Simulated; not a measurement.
# Geometry relaxation of Al23GeN24 (part 5 of 5)

The same run, continued: Al23GeN24 (defect cell, 48 atoms in the cell); DFT, PBE, plane-wave PAW, default files, scalar-relativistic, spin-polarised; cutoff 420 eV, 3×4×2 k-mesh, Fermi–Dirac smearing of 0.01 eV, collinear spins. The structure derives from an entry of the Crystallography Open Database. It belongs to a series of runs on one base structure; here: Ge on a Al site, charge +0, ions relaxed.

## File rho_z.tsv, continued
```
7.609861	2.652111e-1	-6.918717e-9
7.748222	2.003032e-1	-8.555400e-9
7.886583	1.613355e-1	-9.747285e-9
8.024944	1.444002e-1	-9.745718e-9
8.163306	1.447781e-1	-7.847714e-9
8.301667	1.589921e-1	-4.298933e-9
8.440028	1.872614e-1	5.376139e-10
8.578389	2.341533e-1	5.744236e-9
8.716750	3.062978e-1	8.762800e-9
8.855111	4.085948e-1	6.493106e-9
8.993472	5.310774e-1	-4.186878e-9
9.131833	6.430372e-1	-2.613955e-8
9.270194	7.201946e-1	-5.553072e-8
9.408556	7.589144e-1	-7.465885e-8
9.546917	7.653294e-1	-8.190406e-8
9.685278	7.597624e-1	-8.542832e-8
9.823639	7.545504e-1	-6.530653e-8
```

## Trajectory as extended XYZ (Å, eV, eV/Å), 5 of the 7 frames kept, from step=1 to step=7
```
48
Lattice="9.3390 0.0000 0.0000 -3.1130 5.3919 0.0000 0.0000 0.0000 9.9620" Properties=species:S:1:pos:R:3:forces:R:3 step=1 energy=-25934.26751
Ge    0.0000    1.7973    0.0000    0.0965   0.0039  -0.1291
Al    0.0000    1.7973    4.9810   -0.0090  -0.0014  -0.2114
Al   -1.5565    4.4932    0.0000   -0.0145   0.0275  -0.0861
Al   -1.5565    4.4932    4.9810   -0.0352  -0.0229  -0.0856
Al    3.1130    1.7973    0.0000    0.4033  -0.0539  -0.0892
Al    3.1130    1.7973    4.9810    0.0236   0.0235  -0.0955
Al    1.5565    4.4932    0.0000    0.2356   0.4331  -0.0878
Al    1.5565    4.4932    4.9810    0.0332   0.0102  -0.0788
Al    6.2260    1.7973    0.0000   -0.4614   0.0173  -0.0602
Al    6.2260    1.7973    4.9810   -0.0132   0.0278  -0.1224
Al    4.6695    4.4932    0.0000   -0.1765  -0.3910  -0.0397
Al    4.6695    4.4932    4.9810    0.0001  -0.0347  -0.1102
Al    1.5565    0.8986    2.4905    0.3641  -0.1354   0.2454
Al    1.5565    0.8986    7.4715    0.3400  -0.1897  -0.4955
Al    0.0000    3.5946    2.4905    0.0586   0.3774   0.2545
Al    0.0000    3.5946    7.4715    0.0118   0.3891  -0.5281
Al    4.6695    0.8986    2.4905   -0.0250  -0.0225  -0.0743
Al    4.6695    0.8986    7.4715   -0.1159  -0.1464  -0.0545
Al    3.1130    3.5946    2.4905   -0.0375  -0.0142  -0.0187
Al    3.1130    3.5946    7.4715   -0.0028   0.0749  -0.2508
Al    7.7825    0.8986    2.4905   -0.3410  -0.1826   0.2824
Al    7.7825    0.8986    7.4715   -0.2054  -0.1185  -0.6078
Al    6.2260    3.5946    2.4905   -0.0271  -0.0291   0.0352
Al    6.2260    3.5946    7.4715   -0.0233  -0.0100  -0.3550
N     0.0000    1.7973    1.8928   -0.0685  -0.0276   0.8451
N     0.0000    1.7973    6.8738   -0.0149  -0.0039   0.3480
N    -1.5565    4.4932    1.8928    0.0155   0.0121  -0.0688
N    -1.5565    4.4932    6.8738   -0.1426  -0.0863   0.1746
N     3.1130    1.7973    1.8928   -0.1399   0.0001   0.0599
N     3.1130    1.7973    6.8738   -0.0560   0.1158   0.1325
N     1.5565    4.4932    1.8928   -0.0900  -0.1310   0.0464
N     1.5565    4.4932    6.8738    0.0242  -0.1289   0.1382
N     6.2260    1.7973    1.8928    0.1720   0.0053   0.0096
N     6.2260    1.7973    6.8738    0.0781   0.0473   0.2075
N     4.6695    4.4932    1.8928    0.0771   0.1407  -0.0284
N     4.6695    4.4932    6.8738    0.0908   0.0548   0.2605
N     1.5565    0.8986    4.3833   -0.0283  -0.0057   0.0604
N     1.5565    0.8986    9.3643    0.6453  -0.5558  -0.1060
N     0.0000    3.5946    4.3833   -0.0182  -0.0174   0.0608
N     0.0000    3.5946    9.3643   -0.1598   0.8221  -0.0956
N     4.6695    0.8986    4.3833    0.0060   0.0043   0.0632
N     4.6695    0.8986    9.3643    0.1611   0.0973   0.2143
N     3.1130    3.5946    4.3833    0.0254   0.0153   0.0384
N     3.1130    3.5946    9.3643   -0.0882  -0.1006   0.1911
N     7.7825    0.8986    4.3833    0.0125  -0.0009   0.0878
N     7.7825    0.8986    9.3643   -0.7057  -0.3951  -0.0948
N     6.2260    3.5946    4.3833   -0.0168  -0.0010   0.0212
N     6.2260    3.5946    9.3643    0.1417   0.1069   0.1970
48
Lattice="9.3390 0.0000 0.0000 -3.1130 5.3919 0.0000 0.0000 0.0000 9.9620" Properties=species:S:1:pos:R:3:forces:R:3 step=3 energy=-25934.51079
Ge    0.0041    1.7964   -0.0009    0.0312   0.0295  -0.0564
Al   -0.0007    1.7978    4.9819    0.0088   0.0013  -0.0917
Al   -1.5550    4.4950   -0.0009    0.0356   0.0093  -0.0658
Al   -1.5669    4.4870    4.9753    0.0080   0.0077   0.0025
Al    3.1342    1.7854   -0.0016   -0.1406   0.0062  -0.0686
Al    3.1212    1.8016    4.9752   -0.0117  -0.0160  -0.0094
Al    1.5719    4.5225   -0.0039   -0.0775  -0.1293  -0.0581
Al    1.5652    4.4988    4.9756   -0.0111   0.0026  -0.0235
Al    6.2170    1.8094    0.0029    0.1165  -0.0408  -0.0793
Al    6.2168    1.8016    4.9794    0.0046  -0.0111   0.0005
Al    4.6518    4.4675   -0.0054    0.0497   0.1303  -0.0587
Al    4.6665    4.4829    4.9812    0.0039   0.0154  -0.0180
Al    1.5731    0.8903    2.5224   -0.1062   0.0537  -0.1138
Al    1.5802    0.8844    7.4304   -0.0871   0.0455   0.0850
Al    0.0010    3.6137    2.5200   -0.0039  -0.1175  -0.1239
Al   -0.0006    3.6218    7.4325   -0.0123  -0.1025   0.1025
Al    4.6710    0.9002    2.4852    0.0018   0.0057  -0.0273
Al    4.6647    0.8936    7.4725    0.0349   0.0335  -0.0185
Al    3.1089    3.5914    2.4833   -0.0033  -0.0055  -0.0453
Al    3.1137    3.5966    7.4664   -0.0056  -0.0166  -0.0013
Al    7.7613    0.8846    2.5258    0.1064   0.0626  -0.1284
Al    7.7691    0.8930    7.4321    0.0474   0.0346   0.0810
Al    6.2247    3.5971    2.4852    0.0088   0.0030  -0.0451
Al    6.2205    3.5905    7.4646    0.0238   0.0056  -0.0067
N    -0.0053    1.7939    1.9782    0.0056  -0.0044   0.3463
N     0.0045    1.8006    6.8859   -0.0070  -0.0059   0.0128
N    -1.5528    4.4966    1.8975   -0.0111  -0.0055   0.0631
N    -1.5750    4.4815    6.8603    0.0060   0.0066  -0.0264
N     3.1096    1.7928    1.8965    0.0184   0.0017   0.0456
N     3.1235    1.8070    6.8671    0.0050  -0.0228   0.0062
N     1.5525    4.4932    1.8950    0.0170   0.0164   0.0433
N     1.5682    4.4959    6.8677    0.0092   0.0288   0.0105
N     6.2313    1.7984    1.8986   -0.0226  -0.0017   0.0458
N     6.2155    1.8003    6.8738   -0.0054   0.0126  -0.0192
N     4.6656    4.4945    1.8921   -0.0087  -0.0166   0.0513
N     4.6708    4.4860    6.8764   -0.0092  -0.0234  -0.0176
N     1.5617    0.8959    4.4076    0.0365  -0.0166   0.0500
N     1.6102    0.8652    9.3321    0.2207  -0.1223  -0.0517
N     0.0009    3.6015    4.4058    0.0026   0.0376   0.0555
N     0.0039    3.6598    9.3358   -0.0012   0.2678  -0.0709
N     4.6704    0.8996    4.3789   -0.0002   0.0028   0.0157
N     4.6886    0.9153    9.3710   -0.0195   0.0080   0.0298
N     3.1133    3.5944    4.3764   -0.0115  -0.0100   0.0371
N     3.1004    3.5767    9.3692    0.0101  -0.0024   0.0365
N     7.7742    0.8930    4.4127   -0.0348  -0.0204   0.0608
N     7.7289    0.8651    9.3378   -0.2134  -0.1247  -0.0358
N     6.2199    3.5930    4.3764    0.0116   0.0075   0.0244
N     6.2296    3.6021    9.3704   -0.0206  -0.0201   0.0548
48
Lattice="9.3390 0.0000 0.0000 -3.1130 5.3919 0.0000 0.0000 0.0000 9.9620" Properties=species:S:1:pos:R:3:forces:R:3 step=4 energy=-25934.52071
Ge    0.0039    1.8020    0.0000   -0.0032   0.0835   0.2003
Al    0.0000    1.7975    4.9650    0.0100  -0.0023  -0.1009
Al   -1.5558    4.4974   -0.0060   -0.0327  -0.0755   0.0572
Al   -1.5669    4.4867    4.9751    0.0343   0.0293   0.0123
Al    3.1249    1.7869   -0.0070    0.0586   0.0652   0.0582
Al    3.1230    1.7999    4.9764   -0.0130  -0.0324   0.0022
Al    1.5680    4.5183   -0.0095    0.0562   0.0061   0.0375
Al    1.5677    4.5021    4.9752   -0.0189   0.0125   0.0112
Al    6.2223    1.8034   -0.0035   -0.0646   0.0197   0.0570
Al    6.2155    1.8019    4.9782    0.0010  -0.0207  -0.0028
Al    4.6563    4.4736   -0.0086   -0.0143  -0.0840   0.0650
Al    4.6664    4.4792    4.9781   -0.0131   0.0133  -0.0024
Al    1.5746    0.8876    2.5232    0.0060   0.0264   0.1374
Al    1.5722    0.8875    7.4289    0.0014  -0.0080  -0.1385
Al    0.0019    3.6142    2.5216    0.0253  -0.0259   0.1062
Al   -0.0008    3.6175    7.4273    0.0020   0.0181  -0.1308
Al    4.6708    0.9004    2.4805   -0.0038  -0.0010   0.0519
Al    4.6674    0.8972    7.4736    0.0283   0.0273  -0.0164
Al    3.1084    3.5902    2.4797   -0.0145  -0.0105   0.0549
Al    3.1139    3.5954    7.4659   -0.0011  -0.0119  -0.0172
Al    7.7608    0.8830    2.5263    0.0035   0.0038   0.1140
Al    7.7726    0.8929    7.4278   -0.0432  -0.0280  -0.1244
Al    6.2256    3.5948    2.4799   -0.0107  -0.0067   0.0526
Al    6.2231    3.5912    7.4637    0.0014   0.0024  -0.0205
N    -0.0035    1.7915    2.0671   -0.0121   0.0047  -0.3236
N     0.0019    1.8003    6.8754    0.0168   0.0097   0.1096
N    -1.5522    4.4946    1.9022    0.0069   0.0080  -0.1597
N    -1.5747    4.4837    6.8561   -0.0225  -0.0145   0.0988
N     3.1097    1.7922    1.8981   -0.0395  -0.0132  -0.0997
N     3.1236    1.8034    6.8691   -0.0246   0.0237   0.0567
N     1.5533    4.4939    1.8965   -0.0270  -0.0342  -0.0903
N     1.5710    4.5019    6.8685   -0.0021  -0.0477   0.0347
N     6.2306    1.7955    1.8993    0.0459   0.0083  -0.0860
N     6.2158    1.8030    6.8708    0.0177  -0.0107   0.0712
N     4.6651    4.4927    1.8965    0.0238   0.0278  -0.1013
N     4.6707    4.4803    6.8718    0.0162   0.0344   0.0682
N     1.5722    0.8908    4.4149   -0.0557   0.0254  -0.0125
N     1.6171    0.8593    9.3199    0.0410  -0.0320   0.0513
N     0.0034    3.6129    4.4144   -0.0083  -0.0686  -0.0199
N     0.0031    3.6900    9.3138   -0.0412   0.0022   0.0807
N     4.6707    0.9009    4.3772    0.0186   0.0196  -0.0156
N     4.6839    0.9172    9.3755    0.0048  -0.0316  -0.0321
N     3.1111    3.5911    4.3785    0.0135   0.0006  -0.0369
N     3.1039    3.5792    9.3720   -0.0632  -0.0057  -0.0159
N     7.7647    0.8864    4.4208    0.0390   0.0240  -0.0154
N     7.7162    0.8534    9.3227    0.0004   0.0203   0.0357
N     6.2223    3.5928    4.3752   -0.0077  -0.0061  -0.0331
N     6.2280    3.5971    9.3748    0.0641   0.0549  -0.0297
48
Lattice="9.3390 0.0000 0.0000 -3.1130 5.3919 0.0000 0.0000 0.0000 9.9620" Properties=species:S:1:pos:R:3:forces:R:3 step=5 energy=-25934.52929
Ge    0.0195    1.8214   -0.0022   -0.0797  -0.1007   0.0158
Al   -0.0009    1.7958    4.9716   -0.0039  -0.0028  -0.0214
Al   -1.5588    4.5012   -0.0034   -0.0173  -0.0342   0.0255
Al   -1.5677    4.4873    4.9782   -0.0023  -0.0082  -0.0125
Al    3.1348    1.7903   -0.0040   -0.0130  -0.0301  -0.0110
Al    3.1221    1.7974    4.9777   -0.0077   0.0065  -0.0048
Al    1.5719    4.5220   -0.0059   -0.0228   0.0253  -0.0307
Al    1.5657    4.4998    4.9768    0.0051  -0.0045  -0.0087
Al    6.2270    1.8072   -0.0018   -0.0396   0.0017   0.0113
Al    6.2173    1.8001    4.9785   -0.0057   0.0041   0.0031
Al    4.6526    4.4732   -0.0096    0.0569   0.0090   0.0308
Al    4.6645    4.4799    4.9793    0.0055  -0.0026   0.0010
Al    1.5729    0.8886    2.5245   -0.0244  -0.0013  -0.0162
Al    1.5721    0.8829    7.4301   -0.0099   0.0275   0.0052
Al    0.0002    3.6113    2.5236   -0.0082  -0.0325  -0.0195
Al   -0.0043    3.6179    7.4259    0.0076  -0.0024   0.0178
Al    4.6709    0.8982    2.4828    0.0057   0.0132  -0.0112
Al    4.6667    0.8946    7.4734    0.0140  -0.0003   0.0094
Al    3.1069    3.5885    2.4808    0.0148   0.0017   0.0082
Al    3.1095    3.5897    7.4654    0.0108   0.0258   0.0035
Al    7.7640    0.8839    2.5239   -0.0046  -0.0131  -0.0167
Al    7.7675    0.8895    7.4309    0.0418   0.0240   0.0186
Al    6.2241    3.5942    2.4826    0.0035   0.0115  -0.0122
Al    6.2195    3.5895    7.4639   -0.0004  -0.0009   0.0185
N    -0.0037    1.7912    2.0247    0.0091   0.0184  -0.0093
N     0.0004    1.7978    6.8832    0.0040   0.0083   0.0170
N    -1.5527    4.4946    1.8990   -0.0168  -0.0002   0.0080
N    -1.5791    4.4808    6.8601    0.0012   0.0037  -0.0325
N     3.1089    1.7899    1.8964    0.0061   0.0176   0.0109
N     3.1209    1.7997    6.8702    0.0103   0.0101  -0.0131
N     1.5501    4.4907    1.8952    0.0214   0.0004   0.0123
N     1.5678    4.4962    6.8687    0.0100   0.0154  -0.0111
N     6.2314    1.7956    1.8987    0.0185  -0.0004  -0.0057
N     6.2149    1.8000    6.8728    0.0018   0.0051  -0.0078
N     4.6641    4.4916    1.8929    0.0029   0.0171  -0.0055
N     4.6663    4.4802    6.8759    0.0095  -0.0044  -0.0159
N     1.5663    0.8930    4.4134    0.0027  -0.0096  -0.0038
N     1.6316    0.8579    9.3232   -0.0547   0.0347   0.0071
N     0.0010    3.6054    4.4145   -0.0060   0.0041  -0.0267
N     0.0005    3.7080    9.3162    0.0266  -0.0559  -0.0069
N     4.6714    0.8996    4.3780   -0.0060  -0.0098   0.0071
N     4.6915    0.9186    9.3729    0.0078   0.0074   0.0142
N     3.1107    3.5898    4.3777   -0.0012   0.0023   0.0030
N     3.1000    3.5789    9.3699    0.0043   0.0016   0.0050
N     7.7698    0.8882    4.4158   -0.0006  -0.0006   0.0227
N     7.7239    0.8592    9.3305    0.0255   0.0142   0.0309
N     6.2211    3.5925    4.3766   -0.0066  -0.0051  -0.0005
N     6.2291    3.6015    9.3729    0.0040   0.0090  -0.0031
48
Lattice="9.3390 0.0000 0.0000 -3.1130 5.3919 0.0000 0.0000 0.0000 9.9620" Properties=species:S:1:pos:R:3:forces:R:3 step=7 energy=-25934.53219
Ge    0.0070    1.8059    0.0003   -0.0016  -0.0030  -0.0060
Al    0.0000    1.7969    4.9696   -0.0013  -0.0002   0.0035
Al   -1.5577    4.4952   -0.0022    0.0010   0.0004   0.0008
Al   -1.5659    4.4873    4.9764   -0.0002  -0.0015   0.0037
Al    3.1291    1.7876   -0.0045   -0.0015   0.0006  -0.0043
Al    3.1219    1.7990    4.9771   -0.0036   0.0005   0.0010
Al    1.5698    4.5205   -0.0077   -0.0007   0.0000  -0.0039
Al    1.5660    4.5005    4.9758    0.0007  -0.0018   0.0011
Al    6.2197    1.8061   -0.0009    0.0020  -0.0029  -0.0022
Al    6.2171    1.8013    4.9788    0.0004   0.0001   0.0010
Al    4.6539    4.4707   -0.0072    0.0005   0.0019   0.0003
Al    4.6661    4.4808    4.9795    0.0026   0.0015  -0.0009
Al    1.5726    0.8890    2.5229    0.0001   0.0029   0.0003
Al    1.5734    0.8863    7.4308   -0.0032   0.0028  -0.0023
Al    0.0015    3.6109    2.5200    0.0035  -0.0010   0.0003
Al   -0.0015    3.6188    7.4294    0.0009  -0.0026  -0.0015
Al    4.6711    0.8996    2.4825   -0.0022   0.0000  -0.0033
Al    4.6685    0.8974    7.4731    0.0000   0.0008   0.0020
Al    3.1083    3.5900    2.4814    0.0012  -0.0005  -0.0003
Al    3.1131    3.5945    7.4662   -0.0010  -0.0009   0.0023
Al    7.7638    0.8846    2.5246   -0.0034  -0.0035   0.0000
Al    7.7704    0.8922    7.4310    0.0032   0.0025  -0.0027
Al    6.2250    3.5952    2.4828    0.0003   0.0007  -0.0016
Al    6.2224    3.5916    7.4640    0.0024   0.0002   0.0019
N    -0.0034    1.7920    2.0222   -0.0029  -0.0014   0.0025
N     0.0022    1.8003    6.8828    0.0019   0.0011   0.0065
N    -1.5529    4.4946    1.8991   -0.0008  -0.0004  -0.0009
N    -1.5755    4.4830    6.8591    0.0026   0.0018   0.0009
N     3.1090    1.7917    1.8966   -0.0019   0.0001   0.0017
N     3.1225    1.8038    6.8700    0.0007  -0.0011  -0.0018
N     1.5522    4.4920    1.8948    0.0001  -0.0009   0.0005
N     1.5697    4.4991    6.8689   -0.0027   0.0006  -0.0010
N     6.2321    1.7966    1.8985    0.0036   0.0003  -0.0011
N     6.2171    1.8025    6.8725   -0.0017   0.0004   0.0018
N     4.6658    4.4934    1.8937    0.0013   0.0026  -0.0010
N     4.6703    4.4827    6.8749    0.0000  -0.0013   0.0012
N     1.5667    0.8931    4.4119    0.0010  -0.0003  -0.0015
N     1.6234    0.8560    9.3259   -0.0004   0.0072  -0.0028
N     0.0021    3.6058    4.4104   -0.0001   0.0021  -0.0012
N     0.0016    3.6920    9.3218    0.0046  -0.0033  -0.0034
N     4.6713    0.9005    4.3782   -0.0020  -0.0018   0.0013
N     4.6864    0.9175    9.3731   -0.0020  -0.0025   0.0023
N     3.1119    3.5915    4.3779   -0.0014  -0.0005   0.0002
N     3.1002    3.5776    9.3710    0.0000   0.0016  -0.0011
N     7.7699    0.8893    4.4166    0.0033   0.0020  -0.0009
N     7.7149    0.8549    9.3300    0.0010  -0.0009   0.0060
N     6.2219    3.5930    4.3761   -0.0024  -0.0017   0.0015
N     6.2291    3.6002    9.3728   -0.0019  -0.0004   0.0008
```

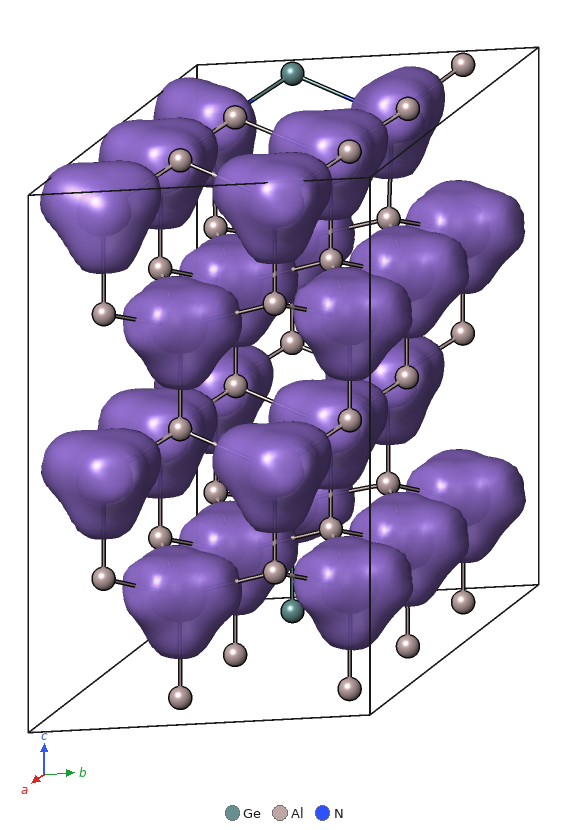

Isosurface of the ELF at 0.75 (purple), seen slightly off an axis. Only the valence region is drawn (cores and ρ < 0.01 e/Å³ removed). Sticks mark near contacts. The outline is the calculation cell. Values along some short contacts: Al–N (1.87 Å): the ELF peaks at about 0.90 between the atoms, which marks a polar covalent bond. Ge–N (1.98 Å): the ELF is about 0.50 at the midpoint. The plotted fields are those of the smooth pseudo-waves, so they aren't physical inside the PAW spheres.

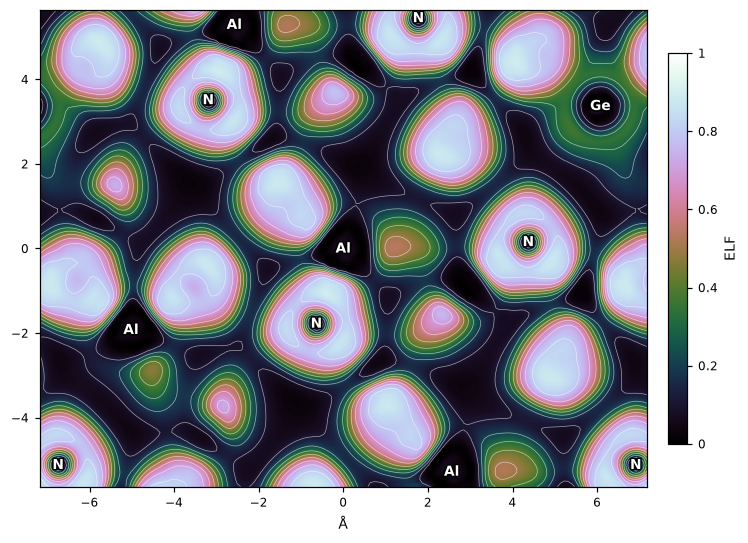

ELF on the (111) plane of the calculation cell. Al–N (1.89 Å): the ELF peaks at about 0.90 between the atoms (a polar covalent bond).

## Summary

| quantity | value |
| --- | --- |
| outcome | converged |
| electrons treated | 203 |
| free energy | −25934.5322 eV |
| Fermi energy | 11.511 eV |
| net moment of the cell | 0.00 μB |
| integrated absolute moment | 0.00 μB |
| pressure | 6.15 GPa |
| final volume | 501.63 Å³ |
| field gradient V_zz (10²¹ V/m²) | Ge 2.14, Al 0.64, Al −0.66, Al 0.30, Al 0.53, Al 0.36, Al 0.52, Al 0.38 (the first 8 of 48 sites) |
| largest force (length of the vector) at the end | 0.008 eV/Å |
| wall time | 7.6 min (CPU time 30 min) |
| peak memory | 3 GiB |

## Notes

The program warns: starting moments were lost or changed; the SCF threshold is looser than advised for the printed stress.

Hardware: 4 threads of Arm Neoverse V2. The host was shared, and the program was a development build.
